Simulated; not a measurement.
# Density of states and valence spectrum of Ta₂CS₂

Ta₂CS₂ (space group P3̄m1, No. 164), with a = 3.287 Å and c = 8.824 Å. Computed with LDA (a plane-wave cutoff of 420 eV and 12 × 12 × 6 k-points); the density of states was taken on 18 × 18 × 6 k-points. Each shell's density of states is weighted with its atomic cross section and broadened (Gaussian of 0.35 eV, Lorentzian of 0.2 eV growing by 0.03 eV per eV of depth).

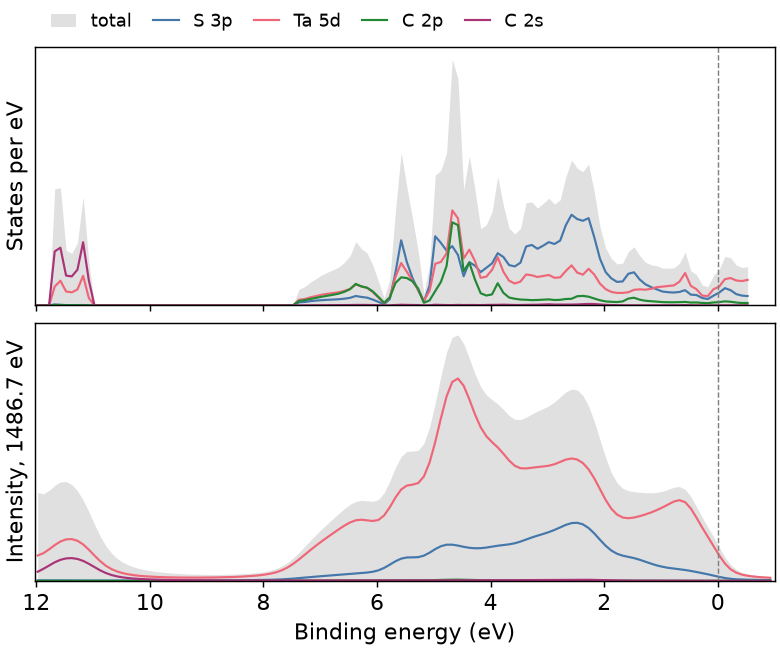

Of the filled states in the plot 33 % are Ta 5d, but they give 72 % of the intensity that these states yield at 1486.7 eV, since their cross section per electron is the larger one. In the plot the spectrum peaks at 0.7 eV (Ta 5d, 86 %), 2.6 eV (Ta 5d, 64 %), 4.6 eV (Ta 5d, 82 %) and 11.5 eV (a mix, Ta 5d first with 42 %). Another strong line lies outside the plot: S 3s at 12.7 eV.

Kohn–Sham levels stand in for ionisation energies here, which is an approximation. Spin–orbit coupling is left out; with Ta it would split and shift some states. The run says nothing on whether this crystal structure is the stable one.

The run (SCF, fields at the nuclei and DOS, LDA, Ta2CS2, 5 atoms, k-mesh 12×12×6, cutoff 420 eV, dense mesh 18×18×6) took 8.9 s on 4 threads of Arm Neoverse V2, shared host.
